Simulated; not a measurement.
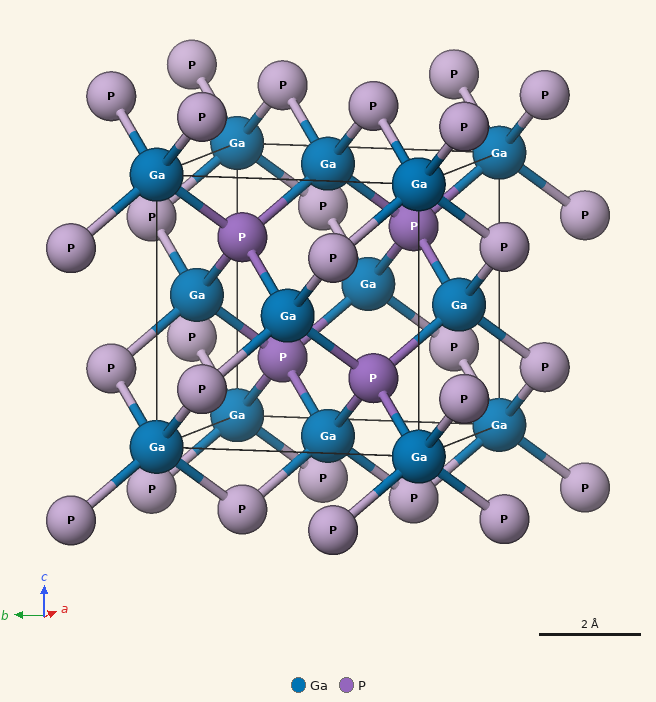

The structure as given in the input (ball-and-stick view of the cell 4 times as large as that of the calculation, set on its symmetry axes, seen at an oblique angle; neighbours outside the cell are drawn fainter). Near neighbours in the crystal (not all of them lie inside the picture): Ga has 4 P at 2.36 Å; P has 4 Ga at 2.36 Å.

Run report: GaP, single-point calculation

The run: single-point calculation of GaP (F-43m, 2 atoms in the cell). Method and program: DFT, PBE, plane waves, PAW, no spin polarisation.

The structure derives from a Materials Project entry.

**Input file**
```yaml
crystal:
  lattice:
    - [0.0, 2.72581249, 2.72581249]
    - [2.72581249, 0.0, 2.72581249]
    - [2.72581249, 2.72581249, 0.0]
  atoms:
    - { symbol: Ga, position: [0.0, 0.0, 0.0] }
    - { symbol: P, position: [0.75, 0.75, 0.75] }
basis:
  ecutwfc: 420
kpoints:
  mp_grid: { grid: [6, 6, 6] }
hamiltonian:
  xc: pbe
scf:
  occupations: { method: gaussian, width: 0.1 }
output:
  forces: true
  stress: true
  eigenvalues: true
```

Run on 4 threads of Arm Neoverse V2, 24 GiB of memory available, shared host.

Launched with:
```bash
dft run input.yaml --threads 4 --pin off --max-ram 8192MiB --backend cpu --events-out ev --progress --plain --runs-dir out
```

**The program's output**
```
Engine: dft, aarch64-unknown-linux-gnu
Pseudopotentials: kind: paw
Pseudopotential: Ga, paw, valence charge 13, recommended cutoff 420 eV (normal), Ga.paw
Pseudopotential: P, paw, valence charge 5, recommended cutoff 420 eV (normal), P.paw
Functional definition: PBE
  parameter kappa = 0.804
  parameter beta = 0.06672455060314922
  exchange = pbe_x(kappa = kappa, mu = beta*pi^2/3)
  correlation = pbe_c(beta = beta)
Crystal: 2 atoms, lattice volume = 40.506 Å³
Basis set: ecut = 420 eV, 749 PW (Γ), exchange–correlation on 54×54×54 points (8 copies of the dense FFT grid, shifted against one another)
Bands: 13, of which v1, the nominal top of the filled ones, is band 9 counted from 1 (8 counted from 0)
Symmetry: 24 space group operations
Space group: F-43m (ITA 216), of the structure as read, at distance tolerance 3.4e-5 Å
k-points: 16 of 216 (time reversal used)
Non-local potential: Ga, projectors of the file, l = 0: 2, l = 1: 2, l = 2: 3, l = 3: 1
Non-local potential: P, projectors of the file, l = 0: 2, l = 1: 2, l = 2: 2
PAW form: soft (Blöchl's): semilocal exchange-correlation on the pseudo side does not see the compensation charge
PAW one-centre angular grid: Ga, 590 points (default); XC on 64 Gauss nodes
PAW one-centre angular grid: P, 110 points (default); XC on 64 Gauss nodes
Initial density: superposition of atomic densities (neutral atoms: chi_scale 0, normalization atom), corrected by the library's trained network
Initial wavefunctions: pseudopotential atomic-orbital guess
Functional: x = pbe(κ = 0.804, μ = 0.2195149727645171), c = pbe(β = 0.06672455060314922)
SCF iter   1: F=—  HF=-4539.535534 eV  |F-HF|=—  |Δ(HF+E_count)|=         —  Δρ=1.42e-3  dr2=8.88e-4  ethr=1.77e-3  ⟨swp⟩=6.0  Hψ=1337  notcnv=0
preconditioner: auto → none  [insulator: Δε(μ)=1.645 eV  Ē_g=15.508 eV  σ=0.100 eV  W_gap=1.00  n_scr=14 (ndim 8)  ℏωp=24.8 eV  f_vac=0.013  D(μ)=0.00/eV (n_scr^D=0)  ε∞_Penn≈3.5]
SCF iter   2: F=—  HF=-4539.534753 eV  |F-HF|=—  |Δ(HF+E_count)|=   7.81e-4  Δρ=1.24e-3  dr2=4.09e-4  ethr=4.94e-6  ⟨swp⟩=2.4  Hψ=496  notcnv=0
SCF iter   3: F=—  HF=-4539.534556 eV  |F-HF|=—  |Δ(HF+E_count)|=   1.96e-4  Δρ=4.65e-4  dr2=6.15e-5  ethr=2.27e-6  ⟨swp⟩=2.6  Hψ=342  notcnv=0
SCF iter   4: F=—  HF=-4539.534598 eV  |F-HF|=—  |Δ(HF+E_count)|=   4.21e-5  Δρ=1.77e-4  dr2=6.84e-6  ethr=3.41e-7  ⟨swp⟩=2.0  Hψ=352  notcnv=0
SCF iter   5: F=—  HF=-4539.534596 eV  |F-HF|=—  |Δ(HF+E_count)|=   2.66e-6  Δρ=4.15e-5  dr2=7.94e-7  ethr=3.80e-8  ⟨swp⟩=2.1  Hψ=353  notcnv=0
SCF iter   6: F=—  HF=-4539.534596 eV  |F-HF|=—  |Δ(HF+E_count)|=   3.31e-7  Δρ=2.74e-5  dr2=1.53e-7  ethr=4.41e-9  ⟨swp⟩=2.0  Hψ=272  notcnv=0
SCF iter   7: F=-4539.534596 eV  HF=-4539.534596 eV  |F-HF|=6.94e-9  |Δ(HF+E_count)|=   1.58e-8  Δρ=5.91e-6  dr2=6.31e-9  ethr=5.56e-10  ⟨swp⟩=6.2  Hψ=1027  notcnv=0
SCF 1 converged in 7 iterations: F = -4539.534596 eV  dr2 = 6.31e-9
  greatest PAW one-centre occupation: 0.994 electrons in one spin orbital (limit 2), on the Ga atom at site 0 (counted from 0), in its partial waves of l = 2
```

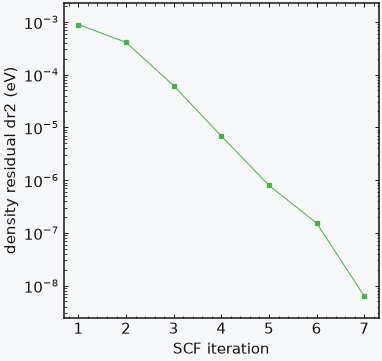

Convergence of the self-consistent field: density residual dr2 against the SCF iteration. The residual falls at every step.

```
SCF converged after 7 iterations
Free energy (F): -4539.534596 eV
Harris-Foulkes:  -4539.534596 eV  (|F-HF|=6.94e-9)
Internal energy: -4539.534596 eV  (E = F + TS)
E sigma→0 (E₀):  -4539.534596 eV
Fermi energy:    7.910349 eV
--- Per-component energies (eV) ---
  E_band       = -58.290200
  E_kinetic    = 186.352761
  E_local      = -2200.964374  (includes V_loc(G=0)·N_el)
  E_nonlocal   = 458.870459
  E_hartree    = 1017.780510
  E_xc         = -130.778674
  E_vxc        = -119.030203  (∫ρ·V_xc dr)
  E_paw        = -2558.421104  (= ΣΔE_a)
  E_vpaw       = -419.075237  (= ΣTr[D̂ρ^β])
  E_aug_tail   = -0.000103  (compensation charges beyond the density's cutoff)
  E_ewald      = -1312.374071
  E_smearing   = -0.000000  (= −TS)
  E_closure    = 0.000000  (closes the sum)
  Σ components = -4539.534596   (vs F -4539.534596, Δ=0.00e0)
--- Forces (eV/Å), atoms counted from 1 ---
  atom   1  Ga    -0.00000000    -0.00000000     0.00000000
  atom   2  P      0.00000000    -0.00000000    -0.00000000
  max |Σ_I F_I| component: 5.55e-17 eV/Å
--- Stress (GPa, compression-positive) ---
        2.476317      -0.000000       0.000000
        0.000000       2.476317       0.000000
       -0.000000       0.000000       2.476317
  P = ⅓ Tr σ = 2.4763 GPa (24.763 kbar)
--- Band table (eV; the first three rows and the last of 16) ---
  k-point 0: bands = ["-7.4530", "-7.4530", "-7.4530", "-7.3538", "-7.3538", "-5.4044", "7.0844", "7.0844", "7.0844", "8.9063", "10.9654", "10.9654", "10.9654"]
  k-point 1: bands = ["-7.4761", "-7.4452", "-7.4452", "-7.3537", "-7.3537", "-5.0484", "4.6973", "6.7135", "6.7135", "9.4942", "11.5133", "11.5133", "12.1069"]
  k-point 2: bands = ["-7.5167", "-7.4326", "-7.4326", "-7.3501", "-7.3501", "-4.1019", "1.8779", "6.1777", "6.1777", "8.9799", "11.8900", "11.8900", "14.6776"]
  k-point 15: bands = ["-7.5574", "-7.4071", "-7.3930", "-7.3741", "-7.3406", "-2.3715", "0.4785", "3.7106", "3.8231", "10.5601", "10.7282", "14.6276", "14.6509"]
```

**Summary**

| quantity | value |
| --- | --- |
| outcome | converged |
| space group (tolerance 0.01 Å) | F-43m (216) |
| electrons treated | 18 |
| free energy | −4539.5346 eV |
| Fermi energy | 7.910 eV |
| gap on the k-point mesh | 1.65 eV |
| pressure | 2.48 GPa |
| largest force (length of the vector) | under 0.001 eV/Å |
| peak memory | 0.29 GiB |

**Remarks**

These settings are looser than, or depart from, a standard set-up, so the numbers are not reference values for this system. The k-point mesh is coarse (a preliminary or cheap run), so energies and forces are approximate.

Time and hardware: the PBE single point behind this (2 atoms in its input) took 0.41 s of wall time on 4 threads of Arm Neoverse V2. The machine was shared, so the time is rough. The program was a development build.
